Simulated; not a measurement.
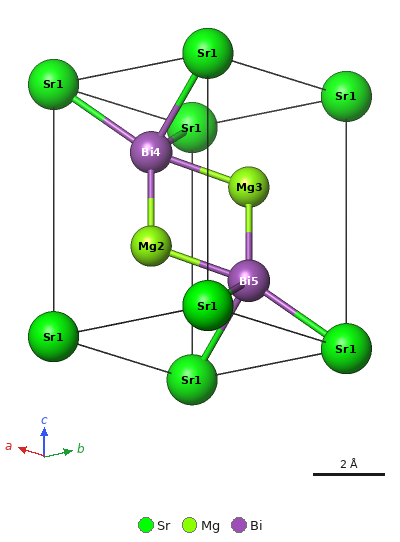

*The input geometry (ball-and-stick view of the cell of the calculation, seen at an oblique angle; atoms are numbered from 1 in the order of the input). An atom can appear more than once, as a periodic image.*

# Single-point calculation of SrMg2Bi2

The run: single-point calculation of SrMg2Bi2 (P-3m1, 5 atoms in the cell). Method and program: DFT PBE, scalar-relativistic, plane waves, PAW, no spin polarisation.

The structure derives from a Materials Project entry. Figures and captions count atoms from 1; the log counts them from 0 in places.

### Input file
```yaml
crystal:
  lattice:
    - [4.82971329, 0.0, 0.0]
    - [-2.414856645, 4.1826544022, 0.0]
    - [0.0, 0.0, 7.98288813]
  atoms:
    - { symbol: Sr, position: [0.0, 0.0, 0.0] }
    - { symbol: Mg, position: [0.66666667, 0.33333333, 0.37504416] }
    - { symbol: Mg, position: [0.33333333, 0.66666667, 0.62495584] }
    - { symbol: Bi, position: [0.66666667, 0.33333333, 0.74673486] }
    - { symbol: Bi, position: [0.33333333, 0.66666667, 0.25326514] }
basis:
  ecutwfc: 420
  fft_grid_basis: typed
kpoints:
  mp_grid: { grid: [9, 9, 4] }
hamiltonian:
  xc: pbe
  pseudopotentials: { kind: paw }
scf:
  occupations: { method: gaussian, width: 0.05 }
output:
  forces: true
  stress: true
  eigenvalues: true
  bader: true
  write_density: true
  volumetric_format: npy
  elf: true
```

Machine: 2 threads of Arm Neoverse N1, 98 GiB of memory available, shared host.

Launched with:
```bash
dft run input.yaml --threads 2 --pin off --max-ram 4096MiB --backend cpu --events-out ev --progress --plain --runs-dir out
```

### What the program printed
```
Engine: dft, aarch64-unknown-linux-gnu
Pseudopotentials: kind: paw
Pseudopotential: Sr, paw, valence charge 10, recommended cutoff 420 eV (normal), Sr.paw
Pseudopotential: Mg, paw, valence charge 10, recommended cutoff 420 eV (normal), Mg.paw
Pseudopotential: Bi, paw, valence charge 15, recommended cutoff 420 eV (normal), Bi.paw
Functional definition: PBE
  parameter kappa = 0.804
  parameter beta = 0.06672455060314922
  exchange = pbe_x(kappa = kappa, mu = beta*pi^2/3)
  correlation = pbe_c(beta = beta)
Crystal: 5 atoms, lattice volume = 161.262 Å³
Basis set: ecut = 420 eV, 3099 PW (Γ), exchange–correlation on 72×72×108 points (8 copies of the dense FFT grid, shifted against one another)
Bands: 36, of which v1, the nominal top of the filled ones, is band 30 counted from 1 (29 counted from 0)
Symmetry: 12 space group operations
Space group: P-3m1 (ITA 164), of the structure as read, at distance tolerance 5.4e-5 Å
k-points: 43 of 324
Non-local potential: Sr, projectors of the file, l = 0: 3, l = 1: 2, l = 2: 2
Non-local potential: Mg, projectors of the file, l = 0: 3, l = 1: 2, l = 2: 1
Non-local potential: Bi, projectors of the file, l = 0: 2, l = 1: 2, l = 2: 2, l = 3: 2
PAW form: soft (Blöchl's): semilocal exchange-correlation on the pseudo side does not see the compensation charge
PAW one-centre angular grid: Sr, 110 points (default); XC on 64 Gauss nodes
PAW one-centre angular grid: Mg, 110 points (default); XC on 64 Gauss nodes
PAW one-centre angular grid: Bi, 590 points (default); XC on 64 Gauss nodes
Initial density: superposition of atomic densities (neutral atoms: chi_scale 0, normalization atom), corrected by the library's trained network
Initial wavefunctions: pseudopotential atomic-orbital guess
Functional: x = pbe(κ = 0.804, μ = 0.2195149727645171), c = pbe(β = 0.06672455060314922)
SCF iter   1: F=—  HF=-32187.929113 eV  |F-HF|=—  |Δ(HF+E_count)|=         —  Δρ=1.71e-3  dr2=1.17e-2  ethr=1.77e-3  ⟨swp⟩=9.4  Hψ=8229  notcnv=0
preconditioner: auto → Resta (q_TF=auto, 2.314 Å⁻¹)  ε∞=3.9  [insulator: Δε(μ)=0.476 eV  Ē_g=6.845 eV  σ=0.050 eV  W_gap=1.00  n_scr=34 (ndim 8)  ℏωp=11.7 eV  f_vac=0.024  D(μ)=0.00/eV (n_scr^D=0)  ε∞_Penn≈3.9]
SCF iter   2: F=—  HF=-32187.928718 eV  |F-HF|=—  |Δ(HF+E_count)|=   3.94e-4  Δρ=1.05e-3  dr2=4.09e-3  ethr=1.96e-5  ⟨swp⟩=2.0  Hψ=2567  notcnv=0  defer=4
SCF iter   3: F=—  HF=-32187.928269 eV  |F-HF|=—  |Δ(HF+E_count)|=   4.49e-4  Δρ=5.02e-4  dr2=8.71e-4  ethr=6.82e-6  ⟨swp⟩=2.0  Hψ=1675  notcnv=0  defer=4
SCF iter   4: F=—  HF=-32187.928295 eV  |F-HF|=—  |Δ(HF+E_count)|=   2.62e-5  Δρ=1.09e-4  dr2=8.44e-5  ethr=1.45e-6  ⟨swp⟩=2.0  Hψ=1812  notcnv=0  defer=4
SCF iter   5: F=—  HF=-32187.928314 eV  |F-HF|=—  |Δ(HF+E_count)|=   1.89e-5  Δρ=3.44e-5  dr2=4.44e-6  ethr=1.41e-7  ⟨swp⟩=2.0  Hψ=2020  notcnv=0  defer=4
SCF iter   6: F=—  HF=-32187.928316 eV  |F-HF|=—  |Δ(HF+E_count)|=   1.88e-6  Δρ=8.29e-6  dr2=2.49e-7  ethr=7.40e-9  ⟨swp⟩=2.2  Hψ=2407  notcnv=0  defer=4
SCF iter   7: F=-32187.928316 eV  HF=-32187.928316 eV  |F-HF|=2.84e-8  |Δ(HF+E_count)|=   2.75e-7  Δρ=2.64e-6  dr2=2.28e-8  ethr=1.67e-10  ⟨swp⟩=10.6  Hψ=7942  notcnv=0
SCF 1 converged in 7 iterations: F = -32187.928316 eV  dr2 = 2.28e-8
  greatest PAW one-centre occupation: 1.000 electrons in one spin orbital (limit 2), on the Mg atom at site 2 (counted from 0), in its partial waves of l = 0
```

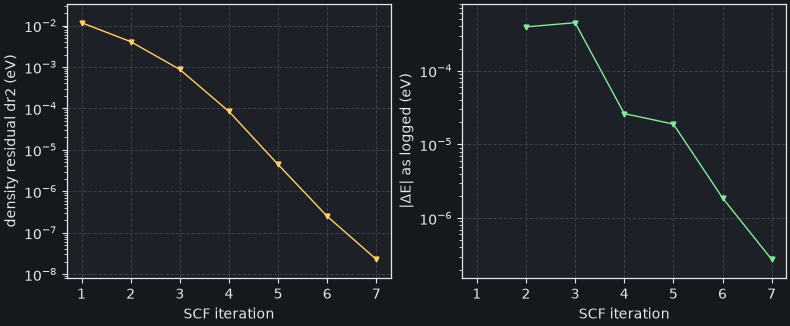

*Convergence of the self-consistent field: density residual dr2 and size of the energy change against the SCF iteration.*

The residual falls at every step.

```
SCF converged after 7 iterations
Free energy (F): -32187.928316 eV
Harris-Foulkes:  -32187.928316 eV  (|F-HF|=2.84e-8)
Internal energy: -32187.928316 eV  (E = F + TS)
E sigma→0 (E₀):  -32187.928316 eV
Fermi energy:    7.513689 eV
--- Per-component energies (eV) ---
  E_band       = -1063.493798
  E_kinetic    = 1003.778349
  E_local      = -7517.509605  (includes V_loc(G=0)·N_el)
  E_nonlocal   = 1507.196496
  E_hartree    = 2569.001381
  E_xc         = -532.099517
  E_vxc        = -523.728250  (∫ρ·V_xc dr)
  E_paw        = -24607.922147  (= ΣΔE_a)
  E_vpaw       = -671.234525  (= ΣTr[D̂ρ^β])
  E_aug_tail   = -0.000887  (compensation charges beyond the density's cutoff)
  E_ewald      = -4610.372387
  E_smearing   = -0.000000  (= −TS)
  E_closure    = 0.000000  (closes the sum)
  Σ components = -32187.928316   (vs F -32187.928316, Δ=0.00e0)
--- Forces (eV/Å), atoms counted from 1 ---
  atom   1  Sr     0.00000000    -0.00000000     0.00000000
  atom   2  Mg     0.00000000    -0.00000000    -0.02489180
  atom   3  Mg     0.00000000     0.00000000     0.02489180
  atom   4  Bi     0.00000000    -0.00000000     0.06796957
  atom   5  Bi    -0.00000000     0.00000000    -0.06796957
  max |Σ_I F_I| component: 7.89e-31 eV/Å
--- Stress (GPa, compression-positive) ---
        0.507870       0.000000       0.000000
        0.000000       0.507870      -0.000000
        0.000000      -0.000000       0.628123
  P = ⅓ Tr σ = 0.5480 GPa (5.480 kbar)
--- Band table (eV; the first three rows and the last of 43) ---
  k-point 0: bands = ["-68.9381", "-68.9377", "-35.6939", "-35.6939", "-35.6919", "-35.6909", "-35.6909", "-35.6889", "-28.4652", "-14.5479", "-14.5479", "-14.5466", "-14.5466", "-14.5342", "-14.5336", "-14.5134", "-14.5134", "-14.5117", "-14.5117", "-10.5090", "-10.4556", "-10.4556", "-3.4909", "-2.8646", "3.3310", "6.2400", "6.2400", "7.2477", "7.2702", "7.2702", "7.7537", "8.2151", "9.5953", "10.0186", "10.0186", "10.4484"]
  k-point 1: bands = ["-68.9381", "-68.9377", "-35.6939", "-35.6939", "-35.6919", "-35.6909", "-35.6909", "-35.6889", "-28.4652", "-14.5493", "-14.5493", "-14.5452", "-14.5452", "-14.5341", "-14.5337", "-14.5134", "-14.5134", "-14.5117", "-14.5117", "-10.5091", "-10.4556", "-10.4556", "-3.4138", "-2.9663", "3.6329", "6.0106", "6.3466", "6.3466", "7.0629", "7.0629", "8.2493", "8.7181", "9.9225", "9.9225", "10.0504", "10.7287"]
  k-point 2: bands = ["-68.9381", "-68.9377", "-35.6939", "-35.6939", "-35.6919", "-35.6909", "-35.6909", "-35.6889", "-28.4652", "-14.5500", "-14.5500", "-14.5444", "-14.5444", "-14.5339", "-14.5338", "-14.5134", "-14.5134", "-14.5117", "-14.5117", "-10.5093", "-10.4556", "-10.4556", "-3.2580", "-3.1461", "4.1741", "5.0809", "6.5759", "6.5759", "6.7451", "6.7451", "8.2943", "8.9607", "9.8188", "9.8188", "11.0018", "11.4442"]
  k-point 42: bands = ["-68.9379", "-68.9379", "-35.6944", "-35.6937", "-35.6937", "-35.6906", "-35.6892", "-35.6892", "-28.4632", "-14.5486", "-14.5470", "-14.5470", "-14.5423", "-14.5303", "-14.5303", "-14.5121", "-14.5121", "-14.5117", "-14.5115", "-10.5013", "-10.5013", "-10.4792", "-2.7919", "-2.7919", "3.7417", "3.7417", "4.7056", "4.9181", "6.0406", "6.0406", "9.1176", "9.1176", "10.5717", "10.6866", "11.6066", "11.6066"]
--- Bader charges: 5 sites ---
  site symbol  charge [e]  shift [e]
     0     Sr      1.3542     0.0000
     1     Mg      1.4233     0.0001
     2     Mg      1.4233     0.0001
     3     Bi     -2.1004     0.0001
     4     Bi     -2.1004     0.0001
  estimated error of the sums over rays = 6.3e-4 e
```

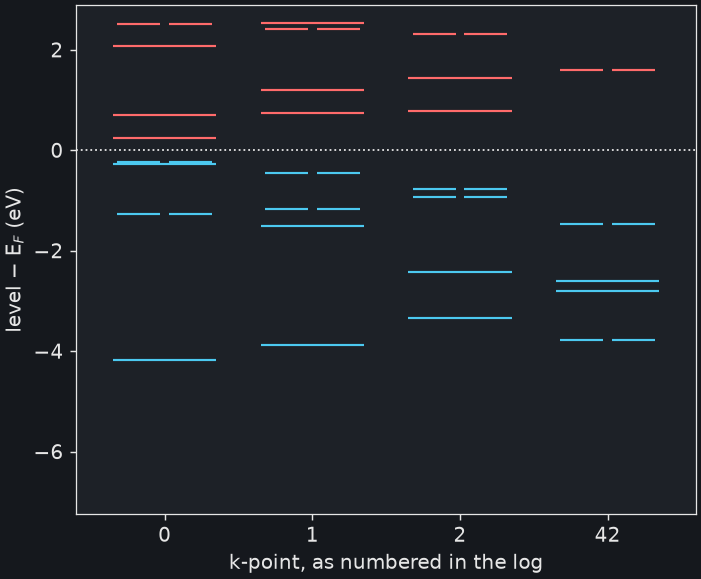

*Kohn–Sham levels near the Fermi level (dotted) at the few k-points that the log prints; levels within 0.02 eV of each other stand side by side.*

Among these points the highest filled and lowest empty levels are 0.48 eV apart, which is the gap on the mesh.

### Key numbers

| quantity | value |
| --- | --- |
| outcome | converged |
| space group (tolerance 0.01 Å) | P-3m1 (164) |
| electrons treated | 60 |
| free energy | −32187.9283 eV |
| Fermi energy | 7.514 eV |
| gap on the k-point mesh | 0.48 eV |
| pressure | 0.55 GPa |
| largest force (length of the vector) | 0.068 eV/Å |
| wall time | 40 s (CPU time 77 s) |
| peak memory | 0.52 GiB |

### Notes

Spin–orbit coupling is left out, which matters for Bi.
